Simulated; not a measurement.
# TaF3 (Pm-3m): a series of runs

One crystal, TaF3, is run at these levels: PBE; tasks: single point.

Program: an electronic-structure code. These are calculated values, not measurements. Logs are shortened: lines on timing, memory, paths and dates and some standing lists are left out, and cuts for length are marked.

### 1 Starting point

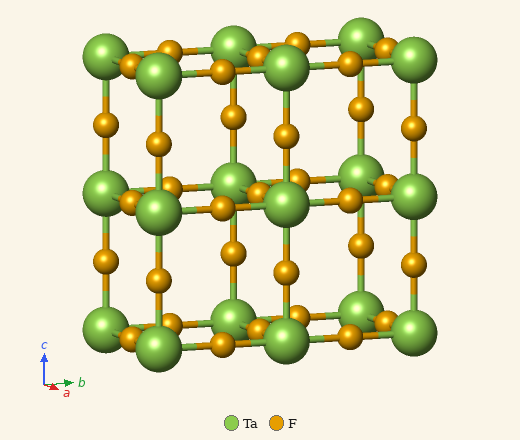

The structure, seen slightly off an axis (tantalum green, fluorine amber).

### 2 Single point, PBE

input.yaml reads:

```yaml
crystal:
  lattice:
    - [3.9012, 0.0, 0.0]
    - [0.0, 3.9012, 0.0]
    - [0.0, 0.0, 3.9012]
  atoms:
    - { symbol: Ta, position: [0.0, 0.0, 0.0] }
    - { symbol: F, position: [0.0, 0.0, 0.5] }
    - { symbol: F, position: [0.0, 0.5, 0.0] }
    - { symbol: F, position: [0.5, 0.0, 0.0] }
hamiltonian:
  xc: pbe
  pseudopotentials: { kind: paw }
kpoints:
  mp_grid: { grid: [7, 7, 7] }
scf:
  occupations: { method: gaussian, width: 0.024 }
output:
  forces: true
  stress: true
  eigenvalues: true
  write_density: true
  write_potential: true
  elf: true
  volumetric_format: npy
```

Potentials or basis: built-in PAW.

On the command line:

```console
dft run input.yaml --threads 2 --pin off --max-ram 5632MiB --backend cpu --events-out ev --progress --plain --runs-dir out
```

Log:

```text
Warning: RAYON_NUM_THREADS=2 ignored (pool sized by the plan → 2); use --threads N
Engine: dft, x86_64-unknown-linux-gnu
Pseudopotentials: kind: paw
Pseudopotential: Ta, paw, valence charge 13, recommended cutoff 420 eV (normal), Ta.paw
Pseudopotential: F, paw, valence charge 7, recommended cutoff 420 eV (normal), F.paw
Functional definition: PBE
  parameter kappa = 0.804
  parameter beta = 0.06672455060314922
  exchange = pbe_x(kappa = kappa, mu = beta*pi^2/3)
  correlation = pbe_c(beta = beta)
Crystal: 4 atoms, lattice volume = 59.374 Å³
Basis set: ecut = 420 eV, 1189 PW (Γ), exchange–correlation on 54×54×54 points (8 copies of the dense FFT grid, shifted against one another)
Bands: 21, of which v1, the nominal top of the filled ones, is band 17 counted from 1 (16 counted from 0)
Symmetry: 48 space group operations
Space group: Pm-3m (ITA 221), of the structure as read, at distance tolerance 3.9e-5 Å
k-points: 20 of 343
Non-local potential: Ta, projectors of the file, l = 0: 3, l = 1: 2, l = 2: 2, l = 3: 1
Non-local potential: F, projectors of the file, l = 0: 2, l = 1: 2, l = 2: 1
PAW form: soft (Blöchl's): semilocal exchange-correlation on the pseudo side does not see the compensation charge
PAW one-centre angular grid: Ta, 590 points (default); XC on 64 Gauss nodes
PAW one-centre angular grid: F, 110 points (default); XC on 64 Gauss nodes
Initial density: superposition of atomic densities (neutral atoms: chi_scale 0, normalization atom), corrected by the library's trained network
Initial wavefunctions: pseudopotential atomic-orbital guess
Functional: x = pbe(κ = 0.804, μ = 0.2195149727645171), c = pbe(β = 0.06672455060314922)
SCF iter   1: F=—  HF=-12357.773438 eV  |F-HF|=—  |Δ(HF+E_count)|=         —  Δρ=2.78e-3  dr2=4.87e-3  ethr=1.77e-3  ⟨swp⟩=6.0  Hψ=2035  notcnv=0
preconditioner: auto → LDOS  [metal: Δε(μ)=0.029 eV  Ē_g=11.186 eV  σ=0.024 eV  W_gap=0.49  n_scr=18 (ndim 8)  ℏωp=21.6 eV  f_vac=0.260  D(μ)=7.99/eV (n_scr^D=122)  β→1.0]
SCF iter   2: F=—  HF=-12357.774018 eV  |F-HF|=—  |Δ(HF+E_count)|=   5.80e-4  Δρ=1.61e-3  dr2=2.13e-3  ethr=1.43e-5  ⟨swp⟩=2.0  Hψ=641  notcnv=0  defer=6
SCF iter   3: F=—  HF=-12357.773676 eV  |F-HF|=—  |Δ(HF+E_count)|=   3.42e-4  Δρ=1.39e-3  dr2=1.10e-3  ethr=6.25e-6  ⟨swp⟩=2.0  Hψ=481  notcnv=0  defer=6
SCF iter   4: F=—  HF=-12357.773398 eV  |F-HF|=—  |Δ(HF+E_count)|=   2.78e-4  Δρ=4.22e-4  dr2=1.06e-4  ethr=3.24e-6  ⟨swp⟩=2.0  Hψ=677  notcnv=0  defer=6
SCF iter   5: F=—  HF=-12357.773391 eV  |F-HF|=—  |Δ(HF+E_count)|=   7.59e-6  Δρ=6.90e-5  dr2=1.51e-6  ethr=3.12e-7  ⟨swp⟩=2.0  Hψ=790  notcnv=0  defer=6
SCF iter   6: F=—  HF=-12357.771668 eV  |F-HF|=—  |Δ(HF+E_count)|=   1.72e-3  Δρ=4.76e-5  dr2=3.46e-7  ethr=4.43e-9  ⟨swp⟩=3.5  Hψ=942  notcnv=0  defer=6
SCF iter   7: F=-12357.771668 eV  HF=-12357.771668 eV  |F-HF|=3.30e-9  |Δ(HF+E_count)|=   1.98e-7  Δρ=8.98e-6  dr2=1.51e-8  ethr=2.94e-10  ⟨swp⟩=9.8  Hψ=2889  notcnv=0
SCF 1 converged in 7 iterations: F = -12357.771668 eV  dr2 = 1.51e-8
SCF converged after 7 iterations
Free energy (F): -12357.771668 eV
Harris-Foulkes:  -12357.771668 eV  (|F-HF|=3.30e-9)
Internal energy: -12357.769381 eV  (E = F + TS)
E sigma→0 (E₀):  -12357.770525 eV
Entropy (-TS):   -0.002286 eV (-0.572 meV/atom)
Fermi energy:    10.276158 eV
--- Per-component energies (eV) ---
  E_band       = -370.311930
  E_kinetic    = 998.569685
  E_local      = -3353.449713  (includes V_loc(G=0)·N_el)
  E_nonlocal   = 237.654593
  E_hartree    = 1286.245125
  E_xc         = -458.106138
  E_vxc        = -511.179478  (∫ρ·V_xc dr)
  E_paw        = -9001.265744  (= ΣΔE_a)
  E_vpaw       = -314.405696  (= ΣTr[D̂ρ^β])
  E_aug_tail   = 0.005990  (compensation charges beyond the density's cutoff)
  E_ewald      = -2067.423180
  E_smearing   = -0.002286  (= −TS)
  E_closure    = 0.000000  (closes the sum)
  Σ components = -12357.771668   (vs F -12357.771668, Δ=0.00e0)
--- Forces (eV/Å), atoms counted from 1 ---
  atom   1  Ta     0.00000000    -0.00000000    -0.00000000
  atom   2  F      0.00000000     0.00000000     0.00000000
  atom   3  F      0.00000000    -0.00000000     0.00000000
  atom   4  F      0.00000000    -0.00000000     0.00000000
  max |Σ_I F_I| component: 1.22e-28 eV/Å
--- Stress (GPa, compression-positive) ---
       25.698029       0.000000       0.000000
        0.000000      25.698029       0.000000
        0.000000       0.000000      25.698029
  P = ⅓ Tr σ = 25.6980 GPa (256.980 kbar)
--- Band table (eV; the first three rows and the last of 20) ---
  k-point 0: bands = ["-59.8568", "-26.7324", "-26.7324", "-26.7324", "-18.8472", "-18.5476", "-18.5476", "0.0724", "0.0724", "0.0724", "0.9836", "0.9836", "0.9836", "1.0371", "1.0371", "1.0371", "9.0353", "9.0353", "9.0353", "9.7581", "12.9109"]
  k-point 1: bands = ["-59.8565", "-26.8096", "-26.7312", "-26.7312", "-18.7903", "-18.5463", "-18.3757", "-0.3016", "0.0801", "0.0801", "0.7317", "0.8674", "0.8674", "0.9583", "1.0235", "1.0235", "9.0515", "9.3342", "9.3342", "10.0656", "12.9358"]
  k-point 2: bands = ["-59.8558", "-26.9737", "-26.7286", "-26.7286", "-18.7518", "-18.5436", "-17.8877", "-1.3968", "0.1064", "0.1064", "0.4469", "0.5880", "0.5880", "0.9002", "1.0248", "1.0248", "9.0884", "10.0074", "10.0074", "10.8513", "12.9893"]
  k-point 19: bands = ["-59.8525", "-27.0841", "-27.0836", "-27.0836", "-17.4594", "-17.4430", "-17.4430", "-2.2776", "-2.2776", "-2.2293", "-1.0545", "-1.0349", "-1.0349", "1.5892", "1.5892", "1.6067", "11.8573", "11.9020", "11.9020", "14.0604", "16.5984"]
```

Wall time 1.1 s (2 threads of Intel Xeon Platinum 8488C (Sapphire Rapids), shared host); peak memory 0.37 GiB.

What came out:

- Free energy: -12357.7717 eV
- Pressure: 25.7 GPa
- Band gap on the k mesh: none (metal or under the smearing width)

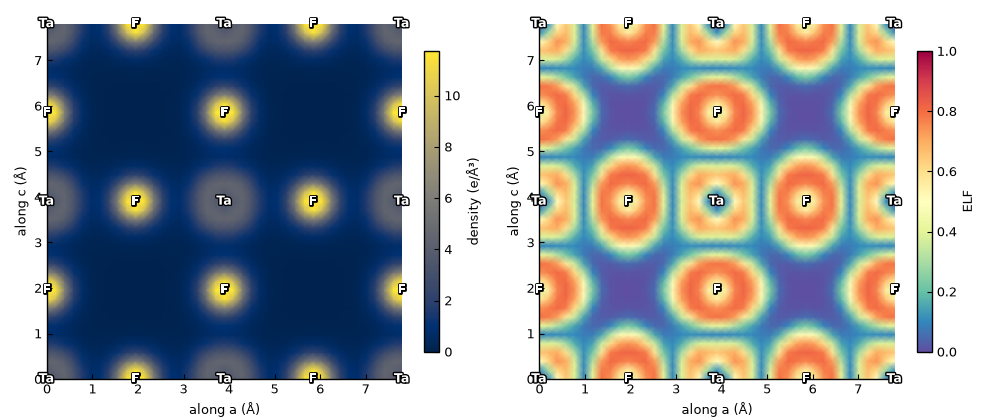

Density (left) and ELF (right) in the ac plane at y = 0.000 (fractional), which holds Ta and F. Only atoms in the plane are labelled; the density scale stops at 11.73 e/Å³. Both are smooth PAW fields of the valence electrons: close to the nuclei they are not physical.

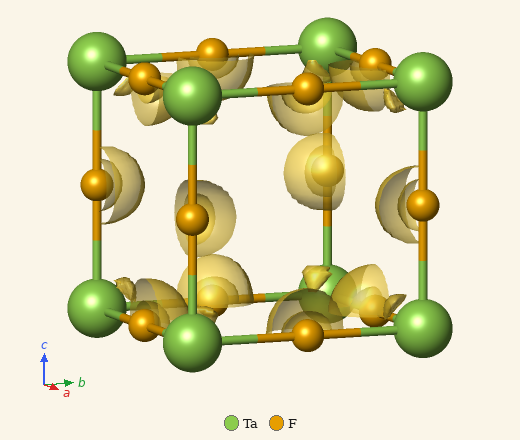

Surface of ELF = 0.76, just under the lower of the main maxima, in one cell; it is cut at the cell's faces.

Maxima of ELF: 0.82 in the shell around F, 0.6 Å from F.

Caveat: so large a pressure means that the cell lies far from this level's equilibrium, or that cutoff or potentials fall short; the pressure holds a Pulay correction of +0.6 GPa for the finite cutoff.

### 3 Single point, PBE

input.yaml, as its differences from that of step 2:

```diff
@@ -16,3 +16,3 @@
 scf:
-  occupations: { method: gaussian, width: 0.024 }
+  occupations: { method: gaussian, width: 0.025 }
 output:
@@ -21,5 +21 @@
   eigenvalues: true
-  write_density: true
-  write_potential: true
-  elf: true
-  volumetric_format: npy
```

Potentials or basis: built-in PAW.

On the command line:

```console
dft run input.yaml --threads 2 --pin off --max-ram 5632MiB --backend cpu --events-out ev --progress --plain --runs-dir out
```

Wall time 0.89 s (2 threads of Intel Xeon Platinum 8488C (Sapphire Rapids), shared host); peak memory 0.37 GiB.

Results (log left out):

```
Free energy            : -12357.7718 eV
Pressure               : 25.7 GPa
Band gap on the k mesh : none (metal or under the smearing width)
```

Levels at points of the mesh, in eV from the Fermi level:
| k point | band 15 | band 16 | band 17 | band 18 | band 19 | band 20 |
| --- | --- | --- | --- | --- | --- | --- |
| (0.00, 0.00, 0.00) | -9.24 | -9.24 | -1.24 | -1.24 | -1.24 | -0.52 |

Caveat: so large a pressure means that the cell lies far from this level's equilibrium, or that cutoff or potentials fall short; the pressure holds a Pulay correction of +0.6 GPa for the finite cutoff.
